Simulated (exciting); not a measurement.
# Al K-edge absorption of AlCl3, all-electron BSE, part 2 of 2

Wanted: the near-edge spectrum and the bound core excitons at the Al K edge of AlCl3.

exciting sodium; X-ray absorption, core-level Bethe-Salpeter equation, exchange and statically screened direct term, Tamm-Dancoff, all-electron LAPW+lo LDA.

So far. Step 6 (Exchange alone): Maxima (height): 3.7 eV (0.39) and 15.2 eV (0.17). The spectrum is that of the independent-particle run within 1 %. Step 7 (Direct term alone): Maxima (height): -0.6 eV (1.00) and 11.1 eV (0.10). The spectrum differs from the singlet run by 1 % r.m.s.

### 9. Coarser mesh

Changed against the first singlet run: k mesh from 3×3×2 to 2×2×1.

Input file input.xml:

```
<input>
  <title>AlCl3</title>
  <structure speciespath="." autormt="false" epslat="1.0e-5">
    <crystal>
      <basevect>5.5879201495 -9.6697285779 0.0000000000</basevect>
      <basevect>5.5879201495 9.6697285779 0.0000000000</basevect>
      <basevect>-3.6383484441 0.0000000000 11.0336388388</basevect>
    </crystal>
    <species speciesfile="Cl.xml" rmt="1.994">
      <atom coord="0.7853000000 0.7853000000 0.7737000000"/>
      <atom coord="0.2147000000 0.2147000000 0.2263000000"/>
      <atom coord="0.4268900000 0.0695100000 0.7752000000"/>
      <atom coord="0.9304900000 0.5731100000 0.2248000000"/>
      <atom coord="0.5731100000 0.9304900000 0.2248000000"/>
      <atom coord="0.0695100000 0.4268900000 0.7752000000"/>
    </species>
    <species speciesfile="Al.xml" rmt="2.240">
      <atom coord="0.1662000000 0.8338000000 0.0000000000"/>
      <atom coord="0.8338000000 0.1662000000 0.0000000000"/>
    </species>
  </structure>
  <groundstate do="skip" xctype="LDA_PW" ngridk="3 3 3" rgkmax="6.5" gmaxvr="14" nempty="8" swidth="0.001" maxscl="100" epsengy="1e-5"/>
  <xs xstype="BSE" ngridk="2 2 1" ngridq="2 2 1" vkloff="0.097 0.273 0.493" rgkmax="6.5" nempty="62" gqmax="3" lmaxapwwf="5" lmaxemat="2" broad="0.01654" tevout="true">
    <energywindow intv="54.802 56.419" points="440"/>
    <screening screentype="full" nempty="99"/>
    <BSE xas="true" xasspecies="2" xasatom="1" xasedge="K" bsetype="singlet" nstlxas="1 58"/>
    <qpointset>
      <qpoint>0 0 0</qpoint>
    </qpointset>
    <plan>
      <doonly task="xsgeneigvec"/>
      <doonly task="writepmatxs"/>
      <doonly task="scrgeneigvec"/>
      <doonly task="scrwritepmat"/>
      <doonly task="screen"/>
      <doonly task="scrcoulint"/>
      <doonly task="exccoulint"/>
    </plan>
  </xs>
</input>
```

Input file input.xml for the last start (plan only):

```
  <plan>
    <doonly task="bse"/>
  </plan>
```

On the command line:

```sh
$ OMP_NUM_THREADS=1 mpirun -n 4 exciting
$ OMP_NUM_THREADS=4 exciting
```

Numbers of over 12 decimals in the logs are rounded to 6 here.

The program printed:

```text
| EXCITING SODIUM started for task xsgeneigvec ( 301)                          =
One-shot GS runs for BSE calculations
One-shot GS runs for k+qmt/2 grids
Info(xsgeneigvec): Generating eigenvectors for Q-point      1
Info(xsgeneigvec): Generation of eigenvectors finished
| EXCITING SODIUM started for task writepmatxs ( 320)                          =
Info(writepmatxs): Momentum matrix elements finished
| EXCITING SODIUM started for task scrgeneigvec ( 401)                         =
One-shot GS runs for BSE calculations
One-shot GS runs for k+qmt/2 grids
[...]
Info(setup_bse_block): Setting up RR part of hamiltonian
Info(setup_bse_block): Singlet spin state
Info(bse): Diagonalizing RR Hamiltonian (TDA)
Info(bse): Invoking Lapack routine ZHEEVR
       464 eigen solutions found in the interval:
         i1=       1 i2=     464
Info(bse): Writing excition energies and oscillator strengths to text file.
Info(makespectrum_dist): Making spectrum using formula for coupling with time reversed AR basis.
Info(makespectrum_dist): Using formalism for vanishing momentum transfer.
Info(writederived): Writing quantities derived from the macroscopic dielectric function.
Info(bselauncher): Spectrum finished for iqmt=  1
Info(bselauncher): All done for BSE type singlet
```

It took 4 min on 4 MPI ranks of Arm Neoverse V1, shared host.

Wall time by task: xsgeneigvec 5 s, writepmatxs 5.1 s, scrgeneigvec 4.4 s, scrwritepmat 5 s, screen 32 s, scrcoulint 28 s, exccoulint 2.6 min, bse 0.78 s.

These settings are cheaper. The spectrum differs from the singlet run by 5 % r.m.s. The first bright state moves from -1.19 to -1.34 eV. A coarse mesh samples few band energies, and it inflates the long-range part of the attraction.

```csv
E (eV),first run,this run
-4.0,0.03,0.03
-3.0,0.05,0.05
-2.0,0.15,0.16
-1.0,0.76,0.73
0.0,0.54,0.52
1.0,0.15,0.17
2.0,0.13,0.12
3.0,0.09,0.10
4.0,0.07,0.08
5.0,0.07,0.06
6.0,0.07,0.06
7.0,0.07,0.06
8.0,0.07,0.08
9.0,0.10,0.10
10.0,0.09,0.08
11.0,0.10,0.10
12.0,0.09,0.10
13.0,0.09,0.12
14.0,0.09,0.08
15.0,0.06,0.07
```

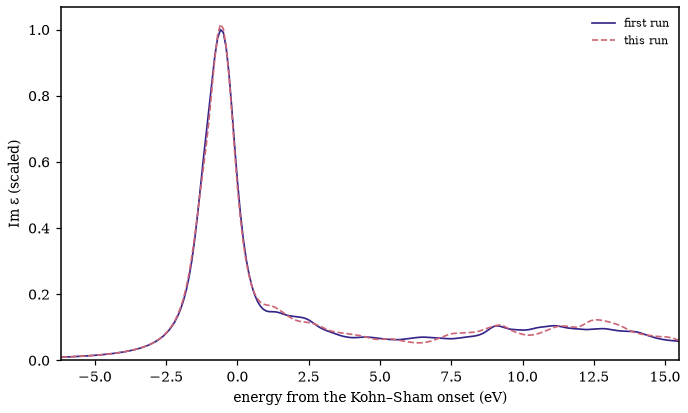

This run beside the first singlet run.

### 10. From independent particles to the full kernel

```csv
level,curve passes 0.15 (eV),highest maximum (eV),its height
IP,1.8,3.7,0.39
RPA,1.8,3.7,0.39
direct only,-2.0,-0.6,1.00
singlet,-2.0,-0.6,1.00
```

```csv
E (eV),IP,RPA,direct only,singlet
-4.0,0.00,0.00,0.03,0.03
-3.0,0.01,0.01,0.05,0.05
-2.0,0.01,0.01,0.16,0.15
-1.0,0.01,0.01,0.77,0.76
0.0,0.03,0.03,0.53,0.54
1.0,0.06,0.05,0.15,0.15
2.0,0.21,0.21,0.13,0.13
3.0,0.38,0.37,0.09,0.09
4.0,0.38,0.38,0.07,0.07
5.0,0.23,0.23,0.07,0.07
6.0,0.16,0.16,0.07,0.07
7.0,0.12,0.12,0.07,0.07
8.0,0.11,0.11,0.07,0.07
9.0,0.09,0.09,0.10,0.10
10.0,0.11,0.11,0.09,0.09
11.0,0.11,0.11,0.10,0.10
12.0,0.12,0.12,0.09,0.09
13.0,0.13,0.13,0.09,0.09
14.0,0.15,0.15,0.09,0.09
15.0,0.17,0.17,0.06,0.06
```

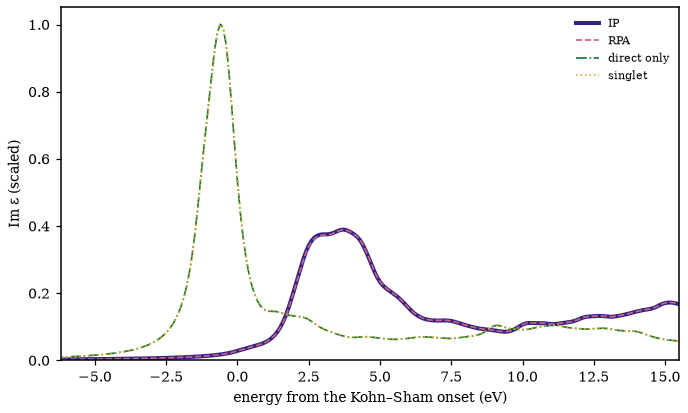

The spectrum at each level.

### 11. Outcome

```json
{
 "absorber and edge": "Al K, atom 7",
 "surroundings": "6 Cl at 2.31 Å (octahedral, site symmetry 2)",
 "first bright state": "-1.19 eV from the Kohn–Sham onset, on this mesh",
 "highest maximum": "-0.6 eV",
 "cost of the BSE run": "21 min on 4 MPI ranks of Arm Neoverse V1, shared host; the last task ran on as many threads"
}
```

**Reading.** Is a core exciton bound? Yes on this mesh: the first bright state (over 5 % of the brightest) lies at -1.19 eV from the Kohn–Sham onset and at -1.24 eV from the lowest bare transition of its own mesh; weaker or dark states reach down to -4.09 eV. Exchange alone changes the independent-particle spectrum by 0.5 % r.m.s. Leaving exchange out of the full kernel changes the spectrum by 1.2 % r.m.s. With 18 k points the binding energies are rough, and fine structure above the first lines is partly noise of the mesh. Exchange and the short-range direct term aren't converged in the kernel cutoff. The zero comes from the unshifted 3×3×3 ground-state mesh; it is exact only where the band minimum lies on that mesh. The Kohn–Sham onset, 1503 eV, is no photon energy (tabulated edge of the element: 1559 eV): the scale needs a rigid shift. No quasiparticle correction widens the gap or stretches the bands. Vibrations and energy-dependent lifetimes are left out. The structure is a published determination, not relaxed.

[Banner, clock and machine lines of the logs are left out without a mark of their own.]

[Logs are printed without paths, hosts, clocks, repeated set-up lines and the standing remarks that a program may print on its own settings, such as how far it seeks lower states.]

[Hosts, paths, dates, database ids (printed as entryN), source tags and the programs' standing remarks are cut or masked in the printed files.]
